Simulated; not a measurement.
# GaN (F-43m): the host for defect calculations, part 2 of 2

Aim: the runs on the perfect crystal GaN (F-43m) that a defect calculation needs first.

Plane-wave PAW DFT, r2SCAN; relaxation of the host's cell and atoms; PAW set soft_1 (the session's first sound run).

So far. Step 3 (Dielectric tensors of the host): The electronic dielectric tensor is isotropic, 6.00. The static dielectric tensor is isotropic, 10.56.

### 5. Defect free supercell at the zone centre

Level of this step: plane-wave PAW DFT, r2SCAN; single point of the defect-free host, a test of the k-point sampling; PAW set soft_1.

System of this step: GaN (F-43m). The cell holds 54 atoms: 27 Ga and 27 N. Cell: a = 9.542 Å, b = 9.542 Å, c = 9.542 Å, α = 60.0°, β = 60.0°, γ = 60.0°.

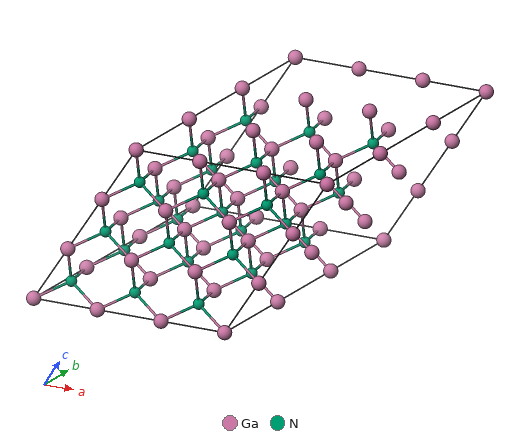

The cell of this step (gallium pink, nitrogen teal). Bonds to atoms that aren't drawn are left out. Some periodic images of atoms are drawn too.

Contents of pristine.sampling_gamma/input.yaml:

```yaml
crystal:
  lattice:
    - [0.0, 6.7472908487, 6.7472908487]
    - [6.7472908487, 0.0, 6.7472908487]
    - [6.7472908487, 6.7472908487, 0.0]
  atoms:
    - { symbol: Ga, position: [0.0, 0.0, 0.0] }
    - { symbol: "N", position: [0.0833333333, 0.0833333333, 0.0833333333] }
    - { symbol: Ga, position: [0.0, 0.0, 0.3333333333] }
    - { symbol: "N", position: [0.0833333333, 0.0833333333, 0.4166666667] }
    - { symbol: Ga, position: [0.0, 0.0, 0.6666666667] }
    - { symbol: "N", position: [0.0833333333, 0.0833333333, 0.75] }
    - { symbol: Ga, position: [0.0, 0.3333333333, 0.0] }
    - { symbol: "N", position: [0.0833333333, 0.4166666667, 0.0833333333] }
    - { symbol: Ga, position: [0.0, 0.3333333333, 0.3333333333] }
    - { symbol: "N", position: [0.0833333333, 0.4166666667, 0.4166666667] }
    - { symbol: Ga, position: [0.0, 0.3333333333, 0.6666666667] }
    - { symbol: "N", position: [0.0833333333, 0.4166666667, 0.75] }
    - { symbol: Ga, position: [0.0, 0.6666666667, 0.0] }
    - { symbol: "N", position: [0.0833333333, 0.75, 0.0833333333] }
    - { symbol: Ga, position: [0.0, 0.6666666667, 0.3333333333] }
    - { symbol: "N", position: [0.0833333333, 0.75, 0.4166666667] }
    - { symbol: Ga, position: [0.0, 0.6666666667, 0.6666666667] }
    - { symbol: "N", position: [0.0833333333, 0.75, 0.75] }
    - { symbol: Ga, position: [0.3333333333, 0.0, 0.0] }
    - { symbol: "N", position: [0.4166666667, 0.0833333333, 0.0833333333] }
    - { symbol: Ga, position: [0.3333333333, 0.0, 0.3333333333] }
    - { symbol: "N", position: [0.4166666667, 0.0833333333, 0.4166666667] }
    - { symbol: Ga, position: [0.3333333333, 0.0, 0.6666666667] }
    - { symbol: "N", position: [0.4166666667, 0.0833333333, 0.75] }
    - { symbol: Ga, position: [0.3333333333, 0.3333333333, 0.0] }
    - { symbol: "N", position: [0.4166666667, 0.4166666667, 0.0833333333] }
    - { symbol: Ga, position: [0.3333333333, 0.3333333333, 0.3333333333] }
    - { symbol: "N", position: [0.4166666667, 0.4166666667, 0.4166666667] }
    - { symbol: Ga, position: [0.3333333333, 0.3333333333, 0.6666666667] }
    - { symbol: "N", position: [0.4166666667, 0.4166666667, 0.75] }
    - { symbol: Ga, position: [0.3333333333, 0.6666666667, 0.0] }
    - { symbol: "N", position: [0.4166666667, 0.75, 0.0833333333] }
    - { symbol: Ga, position: [0.3333333333, 0.6666666667, 0.3333333333] }
    - { symbol: "N", position: [0.4166666667, 0.75, 0.4166666667] }
    - { symbol: Ga, position: [0.3333333333, 0.6666666667, 0.6666666667] }
    - { symbol: "N", position: [0.4166666667, 0.75, 0.75] }
    - { symbol: Ga, position: [0.6666666667, 0.0, 0.0] }
    - { symbol: "N", position: [0.75, 0.0833333333, 0.0833333333] }
    - { symbol: Ga, position: [0.6666666667, 0.0, 0.3333333333] }
    - { symbol: "N", position: [0.75, 0.0833333333, 0.4166666667] }
    - { symbol: Ga, position: [0.6666666667, 0.0, 0.6666666667] }
    - { symbol: "N", position: [0.75, 0.0833333333, 0.75] }
    - { symbol: Ga, position: [0.6666666667, 0.3333333333, 0.0] }
    - { symbol: "N", position: [0.75, 0.4166666667, 0.0833333333] }
    - { symbol: Ga, position: [0.6666666667, 0.3333333333, 0.3333333333] }
    - { symbol: "N", position: [0.75, 0.4166666667, 0.4166666667] }
    - { symbol: Ga, position: [0.6666666667, 0.3333333333, 0.6666666667] }
    - { symbol: "N", position: [0.75, 0.4166666667, 0.75] }
    - { symbol: Ga, position: [0.6666666667, 0.6666666667, 0.0] }
    - { symbol: "N", position: [0.75, 0.75, 0.0833333333] }
    - { symbol: Ga, position: [0.6666666667, 0.6666666667, 0.3333333333] }
    - { symbol: "N", position: [0.75, 0.75, 0.4166666667] }
    - { symbol: Ga, position: [0.6666666667, 0.6666666667, 0.6666666667] }
    - { symbol: "N", position: [0.75, 0.75, 0.75] }
basis:
  ecutwfc: 500
  xc_grid: 2
hamiltonian:
  xc: r2scan
  pseudopotentials: { kind: paw, paw: { folder: soft_1 } }
kpoints:
  mp_grid: { grid: [1, 1, 1] }
scf:
  occupations: { method: fermi_dirac, width: 0.01 }
  max_iter: 100
  lower_state_search: "off"
checkpoint:
  write: "../pristine.sampling_gamma.run"
  compress: false
  write_wavefunctions: false
  write_every: 100000
```

Command:

```
dft run input.yaml --threads 32 --pin off --max-ram 84787MiB --backend cuda --events-out ev --progress --plain --runs-dir out --max-vram 78GiB
```

Numbers of over 12 decimals in the logs are rounded to 6 here.

Log:

```text
[...]
GPU FFT provider: cuFFT
GPU libraries: cuBLAS 13.8.1, cuFFT 12.4.0, cuSOLVER 12.3.2
[...]
Crystal: 54 atoms, lattice volume = 614.353 Å³
Basis set: ecut = 500 eV, 15593 PW (Γ), exchange–correlation on 144×144×144 points (8 copies of the dense FFT grid, shifted against one another)
Bands: 297, of which v1, the nominal top of the filled ones, is band 243 counted from 1 (242 counted from 0)
Symmetry: 648 space group operations
[...]
k-points: 1
[...]
GPU buffer pool allocated for 373248 grid points (all kernels)
[...]
SCF iter   1: F=-112727.109717 eV  HF=-112769.737720 eV  |Δ(HF+E_count)|=         —  Δρ=1.21e-1  dr2=7.51e1  dr2_τ=8.78e0  Hψ=867
[...]
SCF iter   3: F=-112754.321215 eV  HF=-112754.503874 eV  |Δ(HF+E_count)|=    1.15e0  Δρ=1.87e-2  dr2=1.61e0  dr2_τ=1.01e-1  Hψ=342
automatic band count: iteration 3 solves 281 bands in place of 297: the levels show a gap, and the empty bands left out lie too high to hold charge; the band table lists the bands solved (type scf.n_extra_bands for more)
SCF iter   4: F=-112754.480083 eV  HF=-112754.457390 eV  |Δ(HF+E_count)|=   4.65e-2  Δρ=3.60e-3  dr2=4.91e-2  dr2_τ=2.58e-3  Hψ=342
[...]
SCF iter   9: F=-112754.489043 eV  HF=-112754.489043 eV  |Δ(HF+E_count)|=   1.21e-6  Δρ=3.75e-6  dr2=5.16e-8  dr2_τ=1.25e-9  Hψ=775
SCF 1 converged in 9 iterations: F = -112754.489043 eV  dr2 = 5.16e-8
[...]
SCF converged after 9 iterations
Free energy (F): -112754.489043 eV
[...]
Internal energy: -112754.489043 eV  (E = F + TS)
E sigma→0 (E₀):  -112754.489043 eV
Fermi energy:    10.656260 eV
[...]
```

It took 3.4 s on 1 × NVIDIA GB200 with 32 threads of Arm Neoverse V2, shared host; peak memory 1.2 GiB; 2.9 s of CPU time.

### 6. Defect free supercell at the quarter point

The supercell is run at one point off the zone centre, to see how far that sampling misses the dense mesh.

pristine.sampling_quarter/input.yaml, as its differences from pristine.sampling_gamma/input.yaml of step 5:

```diff
@@ -67,3 +67,3 @@
 kpoints:
-  mp_grid: { grid: [1, 1, 1] }
+  mp_grid: { grid: [1, 1, 1], shift: [0.25, 0.25, 0.25] }
 scf:
@@ -73,3 +73,3 @@
 checkpoint:
-  write: "../pristine.sampling_gamma.run"
+  write: "../pristine.sampling_quarter.run"
   compress: false
```

Log:

```text
[...]
GPU FFT provider: cuFFT
GPU libraries: cuBLAS 13.8.1, cuFFT 12.4.0, cuSOLVER 12.3.2
[...]
Crystal: 54 atoms, lattice volume = 614.353 Å³
Basis set: ecut = 500 eV, 15593 PW (Γ), exchange–correlation on 144×144×144 points (8 copies of the dense FFT grid, shifted against one another)
Bands: 297, of which v1, the nominal top of the filled ones, is band 243 counted from 1 (242 counted from 0)
Symmetry: 162 space group operations
k-points: 1
[...]
GPU buffer pool allocated for 373248 grid points (all kernels)
[...]
SCF iter   1: F=-112733.044734 eV  HF=-112772.471901 eV  |Δ(HF+E_count)|=         —  Δρ=1.18e-1  dr2=7.03e1  dr2_τ=8.19e0  Hψ=936
[...]
SCF iter   9: F=-112758.556231 eV  HF=-112758.556231 eV  |Δ(HF+E_count)|=   1.26e-6  Δρ=4.00e-6  dr2=6.50e-8  dr2_τ=1.48e-9  Hψ=814
SCF 1 converged in 9 iterations: F = -112758.556231 eV  dr2 = 6.50e-8
[...]
SCF converged after 9 iterations
Free energy (F): -112758.556231 eV
[...]
Internal energy: -112758.556231 eV  (E = F + TS)
E sigma→0 (E₀):  -112758.556231 eV
Fermi energy:    10.877720 eV
[...]
```

Elapsed: 3.3 s, on 1 × NVIDIA GB200 with 32 threads; peak memory 1.4 GiB; 3 s of CPU time.

### 7. Summary of results

```json
{
 "primitive cell vectors, lengths": "3.181, 3.181, 3.181 Å",
 "electronic dielectric constant": "6.00",
 "static dielectric constant": "10.56",
 "gap on the k-mesh of the response run (PBEsol)": "1.70 eV",
 "energy an atom at the zone centre alone less that on the dense mesh": "0.142 eV",
 "energy an atom at one point at (¼, ¼, ¼) less that on the dense mesh": "0.067 eV"
}
```

**Reading.** The k-mesh can miss the band edges, so this gap is an upper bound at this level. All at zero temperature.

[Logs are printed without paths, hosts, clocks, repeated set-up lines and the standing remarks that a program may print on its own settings, such as how far it seeks lower states.]

[Hosts, paths, dates, database ids (printed as entryN), source tags and the programs' standing remarks are cut or masked in the printed files.]

[Runs of the host that timed out are not shown.]

[For some hosts the program warned that the k-mesh of the response run may be too coarse for force constants and the static dielectric constant; such warnings are not always shown.]

[The program warned that the k-mesh of a response run behind this text may be too coarse: force constants, and the static dielectric constant and all else formed from them, are not shown converged.]
